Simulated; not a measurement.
# Mg: vibrational heat capacity

Mg in the cubic space group Fm3̄m; a = 4.435 Å. The phonons behind the curve were computed with LDA from force constants that density-functional perturbation theory gave on 4 × 4 × 4 wavevectors (a plane-wave cutoff of 1143 eV and 12 × 12 × 12 k-points).

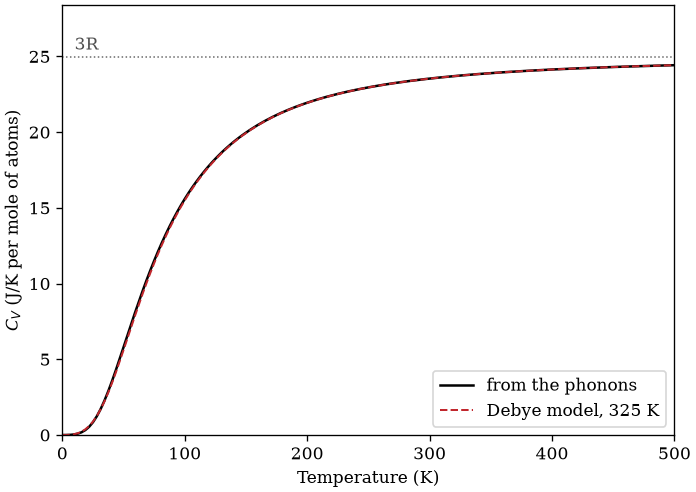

At 300 K the heat capacity is 23.5 J/K per mole of atoms, 94 % of the classical 3R = 24.9. It passes half of the classical value at 80 K. The highest phonon frequency is 252 cm⁻¹, which corresponds to 363 K: far below that temperature the stiffest modes are hardly excited. The dashed line is a Debye model with 325 K, taken from the second moment of the spectrum. It departs most near 56 K, where it is 0.2 J/K lower than the sum over the computed modes. The calculation is harmonic and at constant volume, so a measured heat capacity at constant pressure lies somewhat higher at high temperature.

This is not the usual form of Mg, which has the space group P6₃/mmc.

Measured cost: 1.9 min on 4 threads of Arm Neoverse V2, shared host (DFPT phonons and electron-phonon coupling, LDA, Mg, 1 atom, k-mesh 12×12×12, cutoff 1142.9 eV, q-mesh 4×4×4).
